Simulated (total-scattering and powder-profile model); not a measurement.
# What X-rays and neutrons weigh differently in Mn₃Si

Mn₃Si, tetragonal, space group P4/mmm (No. 123), a = 2.791 Å and c = 5.684 Å (computed by DFT). Both functions were computed from this structure, cut at Q = 30 Å⁻¹.

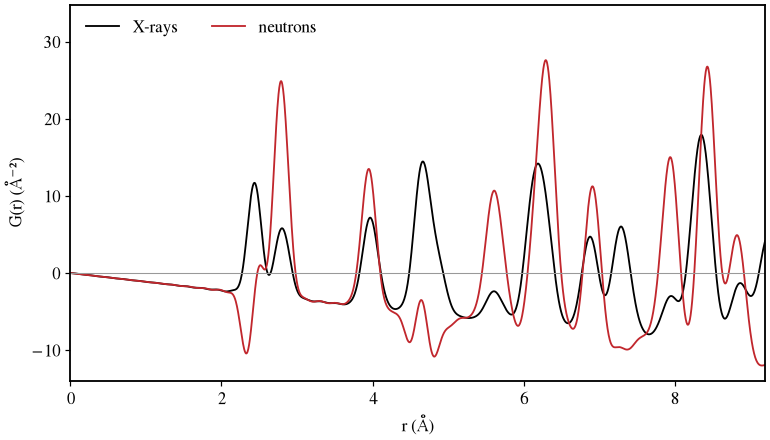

Every pair of atoms contributes at the same distance to both curves, but not with the same weight, since it counts by the product of what both atoms scatter. Mn–Si pairs, nearest at 2.42 Å, have a weight of 0.71 with X-rays and −4.99 with neutrons (1 would be a pair of average scatterers). With a negative weight such pairs lower the curve where they lie. X-rays weigh atoms by their electrons (Mn 25 and Si 14), neutrons by nuclear scattering lengths (Mn −3.7 fm and Si 4.1 fm). The structure is taken as given: this run doesn't tell whether it is the form that the compound takes at room conditions.
